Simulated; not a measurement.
# interstitial Si in SiO2: molecular dynamics, part 2 of 3

The plan is to see whether the interstitial stays in its void or moves on. The start is relaxed first. Runs: 250 steps of 1 fs at constant energy, with velocities drawn for 1200 K; 300 steps of 1 fs under a Langevin thermostat at 840 K. The host cell (P3_221) has 36 atoms; the extra atom is the last.

DFT PBE, plane waves, PAW, scalar-relativistic, no spin polarisation.

## (6) Frames and traces

The trajectory, every 18 steps (energies from step 0); msd is the mean square displacement from the start, the centre of mass held:

| time (fs) | T (K) | potential energy change (meV/atom) | total energy change (meV/atom) | msd O (Å²) | msd Si (Å²) |
| --- | --- | --- | --- | --- | --- |
| 0.0 | 1200 | 0.0 | 0.00 | 0.000 | 0.000 |
| 18.0 | 593 | 76.6 | 0.28 | 0.029 | 0.013 |
| 36.0 | 450 | 94.7 | 0.38 | 0.066 | 0.018 |
| 54.0 | 593 | 76.6 | 0.30 | 0.066 | 0.032 |
| 72.0 | 561 | 80.7 | 0.34 | 0.075 | 0.037 |
| 90.0 | 483 | 90.5 | 0.35 | 0.087 | 0.043 |
| 108.0 | 493 | 89.2 | 0.33 | 0.088 | 0.037 |
| 126.0 | 650 | 69.4 | 0.28 | 0.066 | 0.033 |
| 144.0 | 656 | 68.7 | 0.25 | 0.059 | 0.026 |
| 162.0 | 498 | 88.7 | 0.38 | 0.057 | 0.025 |
| 180.0 | 658 | 68.4 | 0.31 | 0.050 | 0.017 |
| 198.0 | 619 | 73.4 | 0.29 | 0.055 | 0.015 |
| 216.0 | 523 | 85.5 | 0.30 | 0.061 | 0.025 |
| 234.0 | 503 | 88.0 | 0.40 | 0.060 | 0.032 |
| 250.0 | 624 | 72.7 | 0.32 | 0.059 | 0.034 |

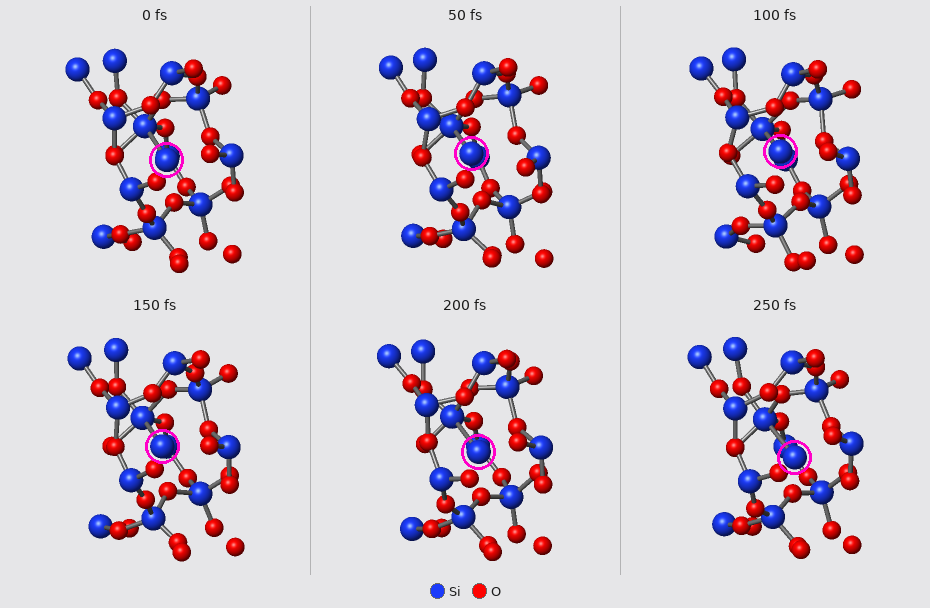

The system at six times, viewed from a free direction. Each atom of the cell is drawn once, at one copy chosen for all pictures, so bonds across the cell's faces may be missing. Atoms are followed across the cell's faces. Sticks are the contacts of the first frame, kept unless stretched by 40 %.

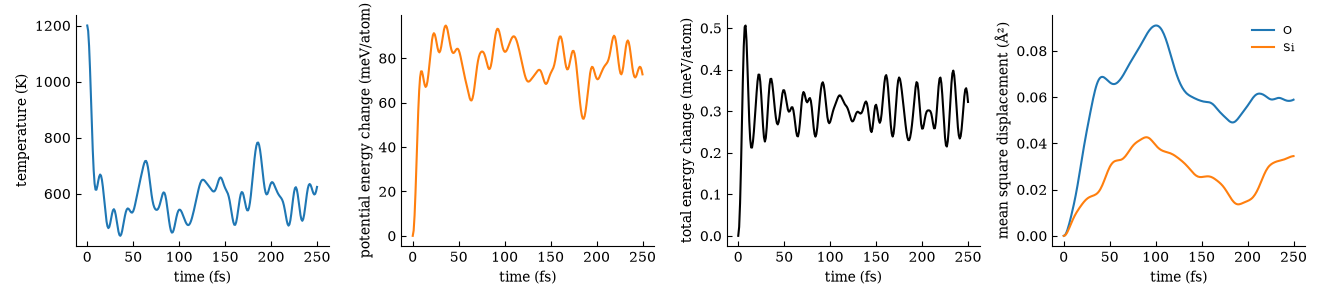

Traces against time; each panel has its own scale.

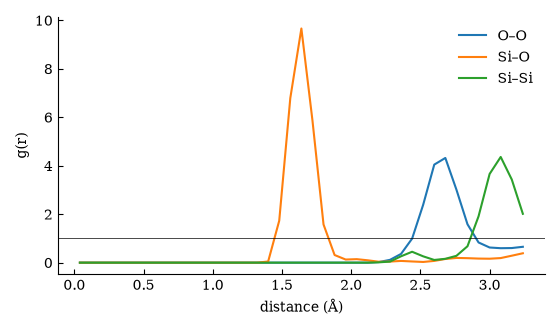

Pair distribution functions over the second half of the run, in bins of 0.08 Å, lightly smoothed, out to 3.4 Å.

First peaks of g(r) (not always the tallest), and, where a minimum follows, the mean number of second-named atoms round a first-named one up to the next minimum:

| pair | peak (Å) | height | minimum (Å) | neighbours |
| --- | --- | --- | --- | --- |
| O–O | 2.68 | 4.3 | - | - |
| Si–O | 1.64 | 9.7 | 2.20 | 3.8 |

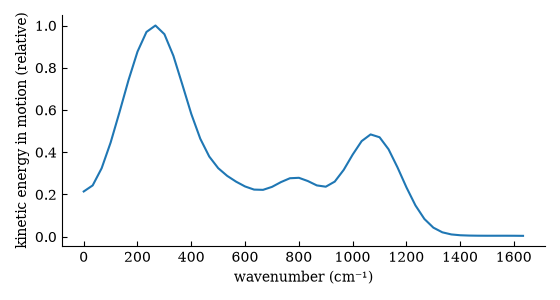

Power spectrum of the mass-weighted velocities; a run of 250 fs resolves no finer than about 270 cm⁻¹.

Maxima of the velocity power spectrum (cm⁻¹, relative height; resolution about 270 cm⁻¹): 270 (100), 800 (28), 1070 (48).

## (7) Snapshots as a file

Positions (Å) and forces (eV/Å):

```xyz
37
Lattice="-2.458 4.258 5.432 4.917 0.000 5.432 4.917 8.516 0.000" Properties=species:S:1:pos:R:3:forces:R:3 pbc="T T T" time_fs=83.0 T=605 dE=2.7791
Si    3.739    2.202    7.562   -0.551   -1.626   -0.187
Si    1.429    2.404    0.267   -1.097    0.558    1.688
Si    7.283    8.383    3.699   -1.216    0.631    2.160
O     3.863    3.045    8.959    0.473    0.331   -0.058
O     1.024    4.002    4.928   -0.950    0.388   -0.848
O     0.277    2.066    1.436    0.480   -0.208   -0.623
O     7.090   10.289    4.312   -0.096   -0.488    0.182
O     0.401    7.008    6.416   -1.360    0.417   -0.840
O     0.482    4.860    7.804    0.705   -0.539   -0.980
Si    5.867    6.318    7.047    0.931    0.191   -0.384
Si    3.718    6.358   -0.053   -1.077    2.008    0.290
Si    4.958    4.103    3.708    0.145    1.012   -1.534
O     6.100    7.556    8.006    0.015    0.860    0.799
O     2.609    7.416    4.589   -0.098   -0.088    0.387
O     2.431    6.004    0.970    0.687   -0.136   -1.226
O     4.032    5.435    4.048    0.856   -3.041   -2.263
O     2.652   10.888    6.191    0.973   -1.040    1.565
O     3.420    8.830    7.846   -0.214    0.558   -0.063
Si    1.360    6.136    7.386    0.080   -1.768   -2.425
Si    3.440    6.249    5.233    0.551    1.657    0.762
Si   -0.147    4.372    3.844    0.988   -0.140   -1.767
O     4.321    2.700    3.197    0.626    1.217    0.785
O     5.699    3.782    5.080    1.103   -0.217    0.184
O     2.543    5.570    6.293   -1.955   -0.438    3.514
O     3.920    5.503    9.999   -0.460    0.889    0.502
O     4.694    6.918    6.040    1.334    0.091   -0.368
O     0.376    4.965    2.308   -0.387   -0.726    2.217
Si    3.818   10.299    7.217   -0.318   -1.181   -1.871
Si    1.568    2.596    5.502    0.216   -0.414    0.796
Si    2.267    8.457    3.446   -1.085   -1.377   -0.976
O     6.843    6.902    2.960   -0.009    0.639   -0.142
O     8.469    7.923    4.765   -0.471   -1.262   -0.153
O     5.172   10.042    6.036    0.297    0.240    0.914
O     6.314    9.534    9.617   -1.119    1.960    1.501
O     2.515    2.952    6.775    0.380   -0.619   -0.354
O     3.200    9.118    2.343    1.262    1.933   -1.254
Si    5.053    8.866    4.558    0.361   -0.272    0.072
37
Lattice="-2.458 4.258 5.432 4.917 0.000 5.432 4.917 8.516 0.000" Properties=species:S:1:pos:R:3:forces:R:3 pbc="T T T" time_fs=167.0 T=598 dE=2.8098
Si    3.737    2.250    7.562   -0.167    0.673   -1.016
Si    1.300    2.423    0.198    1.740   -0.755    0.376
Si    7.118    8.586    3.773    0.770   -0.633   -0.545
O     3.789    3.302    8.748    0.759   -0.086    0.852
O     0.829    3.805    5.054   -0.370    1.112   -1.233
O     0.139    2.134    1.242    1.196   -0.425    0.480
O     7.156   10.296    4.175   -1.325   -0.445    0.661
O     0.309    6.978    6.376   -0.937   -0.426   -0.244
O     0.746    4.633    7.839   -0.669    1.213   -0.048
Si    6.007    6.369    7.045    0.147    0.056    1.930
Si    3.691    6.493    0.044    0.376    1.653   -0.739
Si    4.951    4.014    3.581    0.740   -0.035   -0.679
O     5.895    7.721    8.016    0.129   -0.457   -1.453
O     2.714    7.224    4.406   -0.295    0.841   -0.842
O     2.649    6.138    1.254   -0.006   -0.588   -0.616
O     3.615    4.872    4.017    1.300    0.613    0.365
O     2.705   10.905    6.155    0.773   -0.778    0.363
O     3.458    8.829    7.790   -0.869    0.755   -0.233
Si    1.294    6.128    7.345    1.042   -2.677    0.042
Si    3.602    6.033    5.117   -3.241    1.627    2.823
Si   -0.096    4.428    3.857   -0.367   -0.426    0.602
O     4.172    2.670    3.253    1.126    0.012   -1.004
O     6.011    3.780    4.800   -0.797    1.097   -0.226
O     2.744    5.782    6.578    0.853    0.374   -1.940
O     3.838    5.448   10.008   -0.294    1.179    0.921
O     5.120    6.546    5.647   -0.374   -0.112    0.153
O     0.637    5.166    2.623    0.443   -0.035   -1.021
Si    3.879   10.291    7.139   -0.226    1.567    1.347
Si    1.639    2.486    5.481    0.073    0.800   -0.271
Si    2.062    8.496    3.500    2.769   -1.019   -0.337
O     6.425    7.123    3.003    0.305   -0.942   -1.483
O     8.194    7.991    4.930   -0.118   -0.942   -0.081
O     5.403   10.053    6.280   -1.202   -0.716    0.409
O     6.247    9.714    9.620   -0.873    0.664    1.746
O     2.755    2.944    6.511   -0.777   -0.171   -0.351
O     3.329    9.316    2.617   -1.749   -2.726    1.009
Si    4.923    8.707    4.757    0.114    0.156    0.284
37
Lattice="-2.458 4.258 5.432 4.917 0.000 5.432 4.917 8.516 0.000" Properties=species:S:1:pos:R:3:forces:R:3 pbc="T T T" time_fs=250.0 T=624 dE=2.6910
Si    3.802    2.056    7.484   -1.433   -0.261    0.116
Si    1.472    2.394    0.245   -1.930   -0.500   -0.932
Si    6.997    8.529    3.884   -0.156    0.469   -1.612
O     3.826    3.275    8.568    0.104   -0.900    0.432
O     0.894    3.922    4.912    0.106    0.032   -0.166
O     0.273    1.904    1.325    2.821    0.377   -1.220
O     6.667   10.149    4.106   -0.485    0.396   -0.988
O     0.457    6.895    6.320   -0.275   -0.122   -0.112
O     0.694    4.832    8.057   -0.393   -1.266   -1.484
Si    6.138    6.421    7.128   -0.084   -2.068    0.579
Si    3.748    6.523   -0.060    1.414    2.029    2.713
Si    5.119    4.160    3.610    0.323   -3.047   -2.199
O     5.833    7.893    7.820    1.161   -0.332    0.255
O     2.423    6.993    4.182   -0.018   -0.949    0.421
O     2.740    6.030    1.150   -1.476    0.618    0.617
O     3.946    5.050    4.133   -1.402    1.053    0.613
O     2.714   11.333    6.164   -2.589   -0.672   -2.380
O     3.298    9.096    7.633   -0.502   -0.234    1.488
Si    1.426    6.061    7.329   -0.804   -2.090    0.288
Si    3.483    6.196    5.170    0.586    0.532    0.687
Si   -0.145    4.447    3.752   -1.133   -0.801    1.733
O     4.366    2.706    3.061    2.183    4.400    2.906
O     6.102    3.854    4.913   -0.525   -0.445   -0.583
O     2.772    5.604    6.507    0.144    0.294   -1.070
O     3.827    5.542    9.885    0.158    0.603    1.416
O     5.111    6.583    5.835   -0.255   -0.635   -0.274
O     0.561    5.188    2.580    2.459    1.684   -2.685
Si    3.675   10.644    7.181    1.492   -2.880   -1.206
Si    1.479    2.481    5.389   -0.965    1.082    1.855
Si    2.106    8.386    3.496   -0.188    1.559   -1.174
O     6.221    7.237    3.029    1.073    2.671    2.751
O     8.220    7.891    4.702    0.584   -0.639    0.952
O     5.131   10.281    6.332    0.284   -0.179   -0.202
O     6.413    9.564    9.841    0.084   -1.253   -0.861
O     2.768    2.536    6.336   -0.549    0.282   -0.184
O     3.277    9.063    2.575    0.678    1.069    0.183
Si    5.004    8.381    5.348   -0.489    0.124   -0.672
```

On run 1: The temperature starts at 1200 K and averages 603 K in the second half, where it ranges from 486 to 783 K. About half is expected from a start at a minimum: kinetic energy passes into potential energy until both shares match. The total energy strays from its start by at most 0.51 meV/atom, 0.7 % of the mean kinetic energy, which is good for a step of 1 fs. The farthest move is 0.72 Å against a mean nearest distance of 1.6 Å: a large displacement, and the run is too short to tell whether atoms leave their places. The interstitial Si37 strays up to 0.52 Å from where this run began and ends 0.49 Å from it (the host's drift taken out), so it has kept its site.

## (8) Run 2

300 steps of 1 fs under a Langevin thermostat at 840 K, starting from the last frame of an earlier run, with new velocities.

The input, input.yaml:

```yaml
accuracy: low
crystal:
  lattice:
    - [-2.458279, 4.257864, 5.431625]
    - [4.916558, 0.0, 5.431625]
    - [4.916558, 8.515728, 0.0]
  atoms:
    - { symbol: Si, position: [0.42301798, 0.9548504, 0.0299834] }
    - { symbol: Si, position: [0.01348151, 0.03167888, 0.27437171] }
    - { symbol: Si, position: [0.14665418, 0.56837722, 0.92819441] }
    - { symbol: O, position: [0.59191643, 0.98544014, 0.08864703] }
    - { symbol: O, position: [0.59156058, 0.31275738, 0.16483238] }
    - { symbol: O, position: [0.2059662, 0.03799906, 0.12057734] }
    - { symbol: O, position: [0.29584638, 0.46005294, 1.04382715] }
    - { symbol: O, position: [0.94016312, 0.2234357, 0.33957762] }
    - { symbol: O, position: [0.95488991, 0.52848563, 0.09003019] }
    - { symbol: Si, position: [0.4088496, 0.90342463, 0.54953932] }
    - { symbol: Si, position: [-0.00367384, -0.00730808, 0.76780922] }
    - { symbol: Si, position: [0.05593679, 0.60868302, 0.46052882] }
    - { symbol: O, position: [0.59008611, 0.84957541, 0.63179398] }
    - { symbol: O, position: [0.54913499, 0.22072479, 0.54666399] }
    - { symbol: O, position: [0.181246, 0.03046904, 0.61746753] }
    - { symbol: O, position: [0.27573574, 0.48522952, 0.45520036] }
    - { symbol: O, position: [0.95681878, 0.1779763, 0.85240949] }
    - { symbol: O, position: [0.90131232, 0.50400763, 0.61750431] }
    - { symbol: Si, position: [0.8854987, 0.46375585, 0.26903362] }
    - { symbol: Si, position: [0.48551443, 0.46636077, 0.48480137] }
    - { symbol: Si, position: [0.62122646, 0.06959669, 0.21157979] }
    - { symbol: O, position: [-0.00337382, 0.56687986, 0.31943338] }
    - { symbol: O, position: [0.0579586, 0.84648517, 0.42354564] }
    - { symbol: O, position: [0.64617199, 0.55189648, 0.33498058] }
    - { symbol: O, position: [0.84623224, 0.97373101, 0.22767682] }
    - { symbol: O, position: [0.4038856, 0.670409, 0.57105634] }
    - { symbol: O, position: [0.48506328, -0.01012456, 0.36667674] }
    - { symbol: Si, position: [0.91225884, 0.40988245, 0.79376725] }
    - { symbol: Si, position: [0.49134619, 0.5008286, 0.04570373] }
    - { symbol: Si, position: [0.59998255, 0.04358107, 0.68474774] }
    - { symbol: O, position: [0.07100614, 0.48660294, 0.8142945] }
    - { symbol: O, position: [0.06017573, 0.80542254, 0.89649795] }
    - { symbol: O, position: [0.66473952, 0.5009857, 0.87494617] }
    - { symbol: O, position: [0.81532014, 0.99657163, 0.71542568] }
    - { symbol: O, position: [0.45060496, 0.71582455, 0.07254184] }
    - { symbol: O, position: [0.43593898, 0.03822747, 0.84629207] }
    - { symbol: Si, position: [0.47548707, 0.50916938, 0.7463988] }
basis:
  ecutwfc: 420.0
kpoints:
  mp_grid: { grid: [1, 1, 1] }
hamiltonian:
  xc: pbe
  pseudopotentials: { kind: paw, paw: { folder: soft_1 } }
scf:
  occupations: { method: fermi_dirac, width: 0.05 }
  lower_state_search: "off"
md:
  timestep: 1
  n_steps: 300
  ensemble: nvt_langevin
  temperature: 840.0
  initial_velocities: maxwell_boltzmann
  seed: 628571
  friction: 0.02
```

Run with:

```console
$ dft run input.yaml --threads 1 --pin off --max-ram 3072MiB --backend cpu --events-out ev --progress --plain --runs-dir out
```

Standard output (excerpt; [...] marks lines left out):

```text
Warning: md: disabling space-group detection — thermal motion breaks the input geometry's symmetry, so no spatial operation reduces the k-mesh or symmetrises the density; time reversal is kept, so that k and −k are solved as one point where they differ and the mesh holds both, and exact [...]
Warning: RAYON_NUM_THREADS=1 ignored (pool sized by the plan → 1); use --threads N
[...]
Pseudopotentials: kind: paw
Pseudopotential: Si, paw, valence charge 4, recommended cutoff 420 eV (normal), <dir>
Pseudopotential: O, paw, valence charge 6, recommended cutoff 420 eV (normal), <dir>
Functional definition: PBE
[...]
md step     5: t =     5.00 fs  T =   759.9 K  F+E_penalty+E_count = -21915.51880585 eV  E_kin = 3.634314 eV  (6 SCF iters)
[...]
md step    10: t =    10.00 fs  T =   737.8 K  F+E_penalty+E_count = -21915.18202536 eV  E_kin = 3.528822 eV  (8 SCF iters)
[...]
md step    15: t =    15.00 fs  T =   573.1 K  F+E_penalty+E_count = -21914.60550883 eV  E_kin = 2.741080 eV  (7 SCF iters)
[...]
md step    20: t =    20.00 fs  T =   620.8 K  F+E_penalty+E_count = -21915.02975242 eV  E_kin = 2.969108 eV  (8 SCF iters)
md step    21: t =    21.00 fs  T =   622.4 K  F+E_penalty+E_count = -21915.14986031 eV  E_kin = 2.976493 eV  (6 SCF iters)
```

## (9) More of the same log: dynamics from the last frame of the run before

The log, continued (excerpt; [...] marks lines left out):

```text
md step    22: t =    22.00 fs  T =   634.8 K  F+E_penalty+E_count = -21915.24669203 eV  E_kin = 3.036000 eV  (6 SCF iters)
[...]
md step    44: t =    44.00 fs  T =   660.5 K  F+E_penalty+E_count = -21914.93582335 eV  E_kin = 3.158703 eV  (6 SCF iters)
[...]
md step    66: t =    66.00 fs  T =   775.6 K  F+E_penalty+E_count = -21914.59653525 eV  E_kin = 3.709475 eV  (7 SCF iters)
[...]
  atom   3  Si     0.77395974     1.82154169     0.23937552
  atom   4  O      0.62451266    -0.50572115    -1.81105482
  atom   5  O     -1.50229479     3.96610585    -1.53856695
  atom   6  O     -0.01527409     1.16887669     0.11910906
  atom   7  O     -0.68068088     0.23088474     0.24004245
  atom   8  O     -3.01094368     0.58095664    -3.33823112
[...]
--- MD trajectory: 300 steps, t = 0.0 → 300.0 fs ---
  final state: T = 939.0 K   F+E_penalty+E_count = -21914.12663622 eV   E_kin = 4.490645 eV
```

Wall time 21 min (1 thread of Arm Neoverse V1, shared host); peak memory 0.58 GiB.

## (10) The trajectory

One step in 12; energies are changes from step 0; msd is the mean square displacement from the start, the centre of mass held:

| time (fs) | T (K) | potential energy change (meV/atom) | msd O (Å²) | msd Si (Å²) |
| --- | --- | --- | --- | --- |
| 0.0 | 817 | 0.0 | 0.000 | 0.000 |
| 12.0 | 654 | 22.1 | 0.012 | 0.010 |
| 24.0 | 694 | 10.2 | 0.027 | 0.019 |
| 36.0 | 800 | 4.6 | 0.049 | 0.026 |
| 48.0 | 862 | 16.3 | 0.079 | 0.037 |
| 60.0 | 766 | 31.7 | 0.106 | 0.047 |
| 72.0 | 857 | 40.7 | 0.129 | 0.048 |
| 84.0 | 873 | 28.6 | 0.142 | 0.047 |
| 96.0 | 787 | 34.2 | 0.142 | 0.046 |
| 108.0 | 753 | 29.3 | 0.136 | 0.053 |
| 120.0 | 950 | 24.5 | 0.125 | 0.051 |
| 132.0 | 977 | 21.5 | 0.119 | 0.041 |
| 144.0 | 784 | 33.7 | 0.120 | 0.039 |
| 156.0 | 950 | 37.3 | 0.117 | 0.038 |
| 168.0 | 846 | 45.7 | 0.119 | 0.037 |
| 180.0 | 995 | 40.5 | 0.115 | 0.043 |
| 192.0 | 755 | 45.5 | 0.119 | 0.043 |
| 204.0 | 936 | 26.5 | 0.125 | 0.048 |
| 216.0 | 1001 | 43.9 | 0.126 | 0.055 |
| 228.0 | 926 | 55.2 | 0.122 | 0.066 |
| 240.0 | 778 | 85.8 | 0.118 | 0.074 |
| 252.0 | 979 | 36.8 | 0.102 | 0.074 |
| 264.0 | 861 | 31.8 | 0.094 | 0.078 |
| 276.0 | 983 | 23.9 | 0.107 | 0.079 |
| 288.0 | 968 | 39.3 | 0.117 | 0.099 |
| 300.0 | 939 | 43.4 | 0.132 | 0.117 |

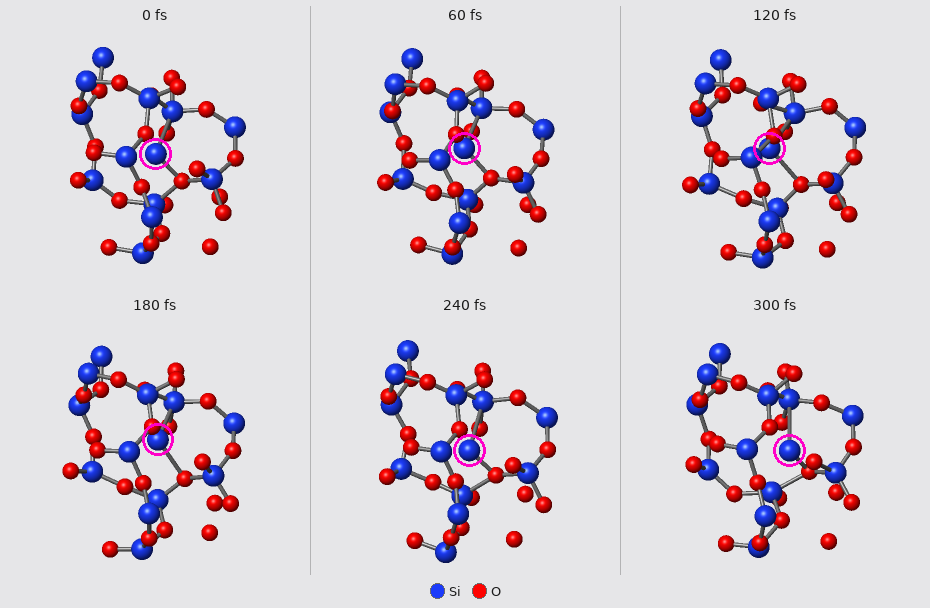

Six frames of the run, seen slightly off an axis. Each atom of the cell is drawn once, at one copy chosen for all pictures, so bonds across the cell's faces may be missing. Atoms are followed across the cell's faces. Sticks are the contacts of the first frame, kept unless stretched by 40 %.

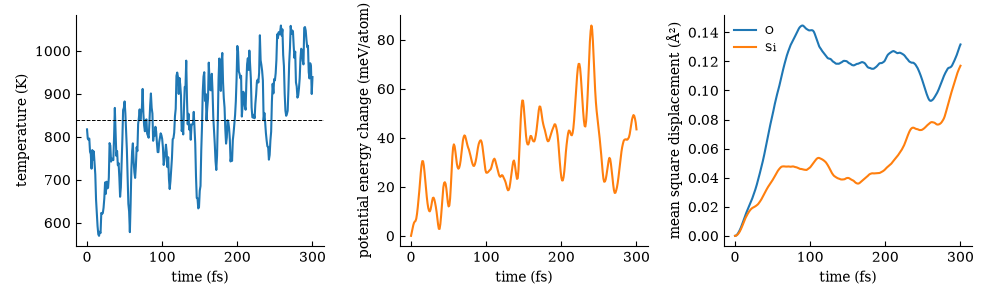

Traces against time; each panel has its own scale. The dashed line is the set temperature.

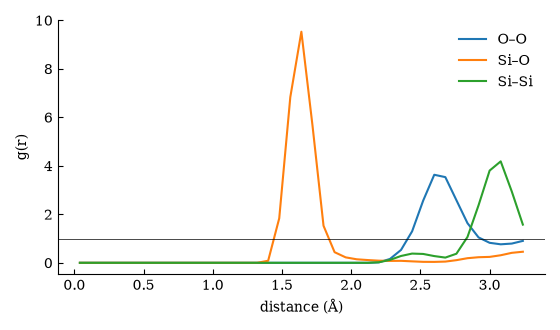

Pair distribution functions over the second half of the run, in bins of 0.08 Å, lightly smoothed, out to 3.4 Å.

First peaks of g(r) (not always the tallest), and, where a minimum follows, the mean number of second-named atoms round a first-named one up to the next minimum:

| pair | peak (Å) | height | minimum (Å) | neighbours |
| --- | --- | --- | --- | --- |
| O–O | 2.60 | 3.6 | - | - |
| Si–O | 1.64 | 9.5 | 2.28 | 3.8 |

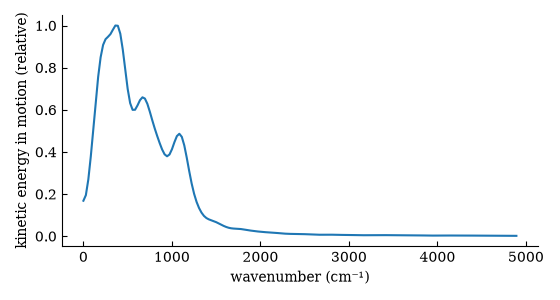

Power spectrum of the mass-weighted velocities; a run of 300 fs resolves no finer than about 220 cm⁻¹.

Maxima of the velocity power spectrum (cm⁻¹, relative height; resolution about 220 cm⁻¹): 360 (100), 670 (66), 1080 (49).

(Continued in part 3 of 3.)
